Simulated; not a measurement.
**ClFH₄O₂Si₂: a spread of methods and bases**

How do the results and run time of ClFH₄O₂Si₂ respond when the settings are drawn wide?

Computed with an electronic-structure code, Gaussian basis. Level: the settings change from run to run.

## (1) The relaxed structure

The structure was relaxed beforehand with PBE0-D4 in a triple-zeta def2 set.

SMILES `O[Si@H](Cl)[Si@@H](O)F`, 10 atoms, charge 0, spin multiplicity 1.

Atoms are counted from 1 here; the program's logs count them from 0.

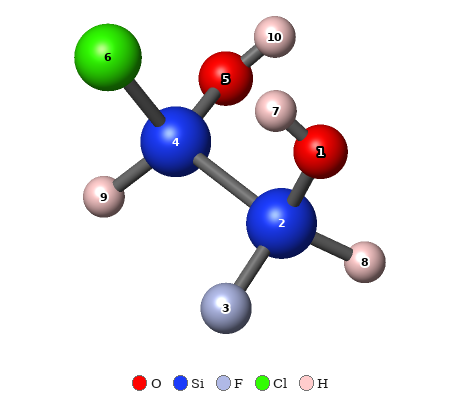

The structure; oxygen red, silicon blue, fluorine light blue, chlorine green, hydrogen pink; atoms are numbered from 1 in the order of the file.

As a file:

```
atom    x (Å)    y (Å)    z (Å)
  O1  -0.5294   0.3154  -1.9893
 Si2  -0.4829  -0.8457  -0.8396
  F3   0.4024  -2.0929  -1.3086
 Si4   0.5429   0.0611   1.0750
  O5  -0.4677   0.9554   2.0036
 Cl6   2.0264   1.2580   0.2463
  H7   0.2572   0.8580  -2.0896
  H8  -1.8758  -1.3204  -0.6843
  H9   1.2014  -0.8812   2.0037
 H10  -0.9916   1.6411   1.5856
```

## (2) revPBE/def2-mTZVPP

This run has density fitting with cc-pVTZ-jkfit, D4 dispersion, high accuracy.

File in.yaml:

```yaml
crystal:
  periodic: [false, false, false]
  atoms:
    - {symbol: O, position_ang: [-0.529422, 0.315363, -1.989263]}
    - {symbol: Si, position_ang: [-0.482937, -0.845666, -0.839560]}
    - {symbol: F, position_ang: [0.402431, -2.092897, -1.308585]}
    - {symbol: Si, position_ang: [0.542880, 0.061082, 1.075040]}
    - {symbol: O, position_ang: [-0.467689, 0.955365, 2.003561]}
    - {symbol: Cl, position_ang: [2.026429, 1.257965, 0.246349]}
    - {symbol: H, position_ang: [0.257193, 0.858036, -2.089613]}
    - {symbol: H, position_ang: [-1.875763, -1.320379, -0.684326]}
    - {symbol: H, position_ang: [1.201450, -0.881164, 2.003686]}
    - {symbol: H, position_ang: [-0.991572, 1.641096, 1.585611]}
basis:
  gaussian: {orbitals: def2-mTZVPP, fitting: {mean_field: cc-pVTZ-jkfit}}
hamiltonian: {xc: {name: revPBE}, dispersion: d4}
accuracy: high
```

Command:

```
$ dft run in.yaml --threads 4 --pin off --events-out ev --progress --plain --max-ram 10444MiB
```

The program printed:

```text
Functional definition: revPBE
  name "revPBE"
  cite "Zhang & Yang, Phys. Rev. Lett. 80, 890 (1998) doi:10.1103/PhysRevLett.80.890"
  cite "Perdew, Burke & Ernzerhof, Phys. Rev. Lett. 77, 3865 (1996) doi:10.1103/PhysRevLett.77.3865"
  parameter kappa = 1.245
  parameter beta = 0.06672455060314922
  exchange = pbe_x(kappa = kappa, mu = beta*pi^2/3)
  correlation = pbe_c(beta = beta)
720 factors; integrals over basis functions are off by at most 2.5e-1 eV
mean field evaluation 1: about -35143.0439 eV, gradient 8.8e1 eV
mean field evaluation 2: about -35076.0868 eV, gradient 2.0e2 eV
mean field evaluation 4: about -35154.5191 eV, gradient 1.7e1 eV
mean field evaluation 8: about -35154.9695 eV, gradient 1.0e-1 eV
mean field evaluation 16: about -35154.9707 eV, gradient 4.5e-5 eV
mean field -35154.97065132 eV, -1291.9213425409 hartree, gradient 4.8e-8 eV, S^2 0.000000; 0 other end points of the search recorded, 0 dependent functions left out
reference -35154.97065644 eV, -1291.9213427291 hartree; 37, 37 occupied and 136, 136 virtual orbitals, 720 factors
Total energy: -35155.71382861 eV, -1291.9486538027 hartree
```

Wall time 3.9 s (4 threads of Arm Neoverse V1, shared host); peak memory 0.26 GiB.

## (3) revPBE/def2-mTZVP

Set apart from the defaults: D3(BJ) with three-body dispersion, the search for lower states set to full.

in.yaml, as its differences from that of step 2:

```diff
@@ -14,4 +14,4 @@
 basis:
-  gaussian: {orbitals: def2-mTZVPP, fitting: {mean_field: cc-pVTZ-jkfit}}
-hamiltonian: {xc: {name: revPBE}, dispersion: d4}
-accuracy: high
+  gaussian: {orbitals: def2-mTZVP}
+hamiltonian: {xc: {name: revPBE}, dispersion: d3bjatm}
+scf: {lower_state_search: full}
```

Same command.

The program printed:

```text
Functional definition: revPBE
  name "revPBE"
  cite "Zhang & Yang, Phys. Rev. Lett. 80, 890 (1998) doi:10.1103/PhysRevLett.80.890"
  cite "Perdew, Burke & Ernzerhof, Phys. Rev. Lett. 77, 3865 (1996) doi:10.1103/PhysRevLett.77.3865"
  parameter kappa = 1.245
  parameter beta = 0.06672455060314922
  exchange = pbe_x(kappa = kappa, mu = beta*pi^2/3)
  correlation = pbe_c(beta = beta)
1280 factors; their error is unknown
mean field evaluation 1: about -35141.9243 eV, gradient 9.0e1 eV
mean field evaluation 2: about -35067.4120 eV, gradient 2.1e2 eV
mean field evaluation 4: about -35153.9852 eV, gradient 2.0e1 eV
mean field evaluation 8: about -35154.5414 eV, gradient 2.5e-1 eV
mean field evaluation 16: about -35154.5210 eV, gradient 7.0e-5 eV
mean field -35154.52095421 eV, -1291.9048164772 hartree, gradient 7.4e-5 eV, S^2 0.000000; 0 other end points of the search recorded, 0 dependent functions left out
reference -35154.52100944 eV, -1291.9048185066 hartree; 37, 37 occupied and 108, 108 virtual orbitals, 1280 factors
Total energy: -35155.13916930 eV, -1291.9275354625 hartree
```

Wall time 1.8 s (4 threads of Arm Neoverse V1, shared host).

## (4) LC-wPBE/pcseg-2

This run has multiplicity 3, restricted open-shell orbitals, atoms shaken by 0.08 Å.

File in.yaml:

```yaml
crystal:
  periodic: [false, false, false]
  atoms:
    - {symbol: O, position_ang: [-0.722940, 0.429451, -1.857964]}
    - {symbol: Si, position_ang: [-0.506018, -0.924772, -0.699463]}
    - {symbol: F, position_ang: [0.411591, -2.150797, -1.371187]}
    - {symbol: Si, position_ang: [0.651274, -0.089417, 1.073691]}
    - {symbol: O, position_ang: [-0.402059, 0.963805, 2.040174]}
    - {symbol: Cl, position_ang: [1.943856, 1.150369, 0.302810]}
    - {symbol: H, position_ang: [0.412380, 0.898020, -2.115616]}
    - {symbol: H, position_ang: [-1.815585, -1.349866, -0.630872]}
    - {symbol: H, position_ang: [1.133987, -0.873457, 1.999111]}
    - {symbol: H, position_ang: [-0.956770, 1.790560, 1.597140]}
basis:
  gaussian: {orbitals: pcseg-2}
magnetization: {spin_polarized: false, initial_magnetization: 2}
hamiltonian: {xc: {name: LC-wPBE}}
output: {forces: true}
```

Same command.

The program printed (excerpt; [...] marks lines left out):

```text
Functional definition: LC-wPBE
  name "LC-wPBE"
  cite "Vydrov & Scuseria, J. Chem. Phys. 125, 234109 (2006) doi:10.1063/1.2409292"
  cite "Heyd & Scuseria, J. Chem. Phys. 120, 7274 (2004) doi:10.1063/1.1668634"
  cite "Ernzerhof & Perdew, J. Chem. Phys. 109, 3313 (1998) doi:10.1063/1.476928"
  cite "Perdew, Burke & Ernzerhof, Phys. Rev. Lett. 77, 3865 (1996) doi:10.1103/PhysRevLett.77.3865"
  parent pbe
[...]
1457 factors; their error is unknown
397 factors; integrals over basis functions are off by at most 5.0e-5 eV
[...]
mean field -35143.86112300 eV, -1291.5130749057 hartree, gradient 5.3e-6 eV, S^2 2.000000; 6 other end points of the search recorded, 0 dependent functions left out
[...]
reference -35143.86112301 eV, -1291.5130749060 hartree; 38, 36 occupied and 210, 212 virtual orbitals, 1457 factors
Total energy: -35143.86112301 eV, -1291.5130749060 hartree
Atom 0 at    -0.722940     0.429451    -1.857964 Å, force    -1.843277    -1.398339     1.205953 eV/Å
Atom 1 at    -0.506018    -0.924772    -0.699463 Å, force     2.350242    -0.826100    -2.375649 eV/Å
Atom 2 at     0.411591    -2.150797    -1.371187 Å, force    -1.246019     1.679661     0.748689 eV/Å
Atom 3 at     0.651274    -0.089417     1.073691 Å, force    -4.347179     5.218494    -0.085184 eV/Å
Atom 4 at    -0.402059     0.963805     2.040174 Å, force    -1.153435     1.416162    -3.027556 eV/Å
Atom 5 at     1.943856     1.150369     0.302810 Å, force     1.750071     0.810950    -0.570813 eV/Å
Atom 6 at     0.412380     0.898020    -2.115616 Å, force     2.105567     0.786501    -0.866975 eV/Å
Atom 7 at    -1.815585    -1.349866    -0.630872 Å, force    -1.939419    -0.963368     0.399965 eV/Å
Atom 8 at     1.133987    -0.873457     1.999111 Å, force     1.732231    -3.057255     2.934808 eV/Å
Atom 9 at    -0.956770     1.790560     1.597140 Å, force     2.591219    -3.666706     1.636762 eV/Å
Dipole moment:    -0.434935    -0.245783     0.368517 e Å
```

Run time: 41 s. Hardware: 4 threads of Arm Neoverse V1, shared host; peak memory 1.1 GiB.

Largest force 6.792 eV/Å, dipole 2.98 D.

## (5) revPBE/6-31++G**

This run has charge +1, multiplicity 2, a grid of angular degree 11, D3(BJ) with three-body dispersion.

File in.yaml:

```yaml
crystal:
  periodic: [false, false, false]
  atoms:
    - {symbol: O, position_ang: [-0.529422, 0.315363, -1.989263]}
    - {symbol: Si, position_ang: [-0.482937, -0.845666, -0.839560]}
    - {symbol: F, position_ang: [0.402431, -2.092897, -1.308585]}
    - {symbol: Si, position_ang: [0.542880, 0.061082, 1.075040]}
    - {symbol: O, position_ang: [-0.467689, 0.955365, 2.003561]}
    - {symbol: Cl, position_ang: [2.026429, 1.257965, 0.246349]}
    - {symbol: H, position_ang: [0.257193, 0.858036, -2.089613]}
    - {symbol: H, position_ang: [-1.875763, -1.320379, -0.684326]}
    - {symbol: H, position_ang: [1.201450, -0.881164, 2.003686]}
    - {symbol: H, position_ang: [-0.991572, 1.641096, 1.585611]}
basis:
  gaussian: {orbitals: "6-31++G**", final_grid: {core_spheres: 5, valence_spheres: 4, degree: 11}}
total_charge: 1
magnetization: {spin_polarized: true, initial_magnetization: 1}
hamiltonian: {xc: {name: revPBE}, dispersion: d3bjatm}
```

The command is unchanged.

The program printed:

```text
Functional definition: revPBE
  name "revPBE"
  cite "Zhang & Yang, Phys. Rev. Lett. 80, 890 (1998) doi:10.1103/PhysRevLett.80.890"
  cite "Perdew, Burke & Ernzerhof, Phys. Rev. Lett. 77, 3865 (1996) doi:10.1103/PhysRevLett.77.3865"
  parameter kappa = 1.245
  parameter beta = 0.06672455060314922
  exchange = pbe_x(kappa = kappa, mu = beta*pi^2/3)
  correlation = pbe_c(beta = beta)
1418 factors; their error is unknown
mean field evaluation 1: about -35115.8711 eV, gradient 8.2e1 eV
mean field evaluation 2: about -34899.9793 eV, gradient 2.1e2 eV
mean field evaluation 4: about -35134.2053 eV, gradient 3.4e1 eV
mean field evaluation 8: about -35140.6735 eV, gradient 2.0e0 eV
mean field evaluation 16: about -35140.6400 eV, gradient 2.5e-3 eV
mean field evaluation 32: about -35140.4417 eV, gradient 1.8e0 eV
mean field -35140.64002498 eV, -1291.3947017369 hartree, gradient 3.1e-5 eV, S^2 0.751583; 4 other end points of the search recorded, 0 dependent functions left out
reference -35140.64013601 eV, -1291.3947058171 hartree; 37, 36 occupied and 113, 114 virtual orbitals, 1418 factors
Total energy: -35141.25829587 eV, -1291.4174227729 hartree
```

It took 4.4 s on 4 threads of Arm Neoverse V1, shared host; peak memory 0.27 GiB.

⟨S²⟩ 0.752.

## (6) SVWN5/def2-TZVP

in.yaml, as its differences from that of step 5:

```diff
@@ -14,5 +14,4 @@
 basis:
-  gaussian: {orbitals: "6-31++G**", final_grid: {core_spheres: 5, valence_spheres: 4, degree: 11}}
-total_charge: 1
-magnetization: {spin_polarized: true, initial_magnetization: 1}
-hamiltonian: {xc: {name: revPBE}, dispersion: d3bjatm}
+  gaussian: {orbitals: def2-TZVP}
+hamiltonian: {xc: {name: SVWN5}}
+output: {forces: true}
```

Launched as before.

The program printed (excerpt; [...] marks lines left out):

```text
Functional definition: SVWN5
  name "SVWN5"
  cite "Dirac, Proc. Camb. Phil. Soc. 26, 376 (1930) doi:10.1017/S0305004100016108"
  cite "Slater, Phys. Rev. 81, 385 (1951) doi:10.1103/PhysRev.81.385"
  cite "Vosko, Wilk & Nusair, Can. J. Phys. 58, 1200 (1980) doi:10.1139/p80-159"
[...]
1394 factors; their error is unknown
[...]
mean field -35014.33019187 eV, -1286.7529009859 hartree, gradient 5.3e-5 eV, S^2 0.000000; 0 other end points of the search recorded, 0 dependent functions left out
[...]
reference -35014.33023242 eV, -1286.7529024761 hartree; 37, 37 occupied and 191, 191 virtual orbitals, 1394 factors
Total energy: -35014.33023242 eV, -1286.7529024761 hartree
Atom 0 at    -0.529422     0.315363    -1.989263 Å, force    -0.545476    -0.451162     0.142285 eV/Å
Atom 1 at    -0.482937    -0.845666    -0.839560 Å, force     0.238977     0.190877     0.097511 eV/Å
Atom 2 at     0.402431    -2.092897    -1.308585 Å, force    -0.001304     0.003070     0.003575 eV/Å
Atom 3 at     0.542880     0.061082     1.075040 Å, force    -0.132226     0.104499    -0.280612 eV/Å
Atom 4 at    -0.467689     0.955365     2.003561 Å, force     0.424208    -0.509317     0.237507 eV/Å
Atom 5 at     2.026429     1.257965     0.246349 Å, force    -0.105092    -0.064257    -0.007774 eV/Å
Atom 6 at     0.257193     0.858036    -2.089613 Å, force     0.577746     0.404328    -0.044396 eV/Å
Atom 7 at    -1.875763    -1.320379    -0.684326 Å, force    -0.172288    -0.050869    -0.013606 eV/Å
Atom 8 at     1.201450    -0.881164     2.003686 Å, force     0.086216    -0.095736     0.144210 eV/Å
Atom 9 at    -0.991572     1.641096     1.585611 Å, force    -0.370760     0.468569    -0.278701 eV/Å
Dipole moment:    -0.182974     0.279600     0.052052 e Å
```

Run time: 2.1 s. Hardware: 4 threads of Arm Neoverse V1, shared host; peak memory 0.3 GiB.

Largest force 0.722 eV/Å, dipole 1.62 D.

(Part 1 of 2 ends here.)
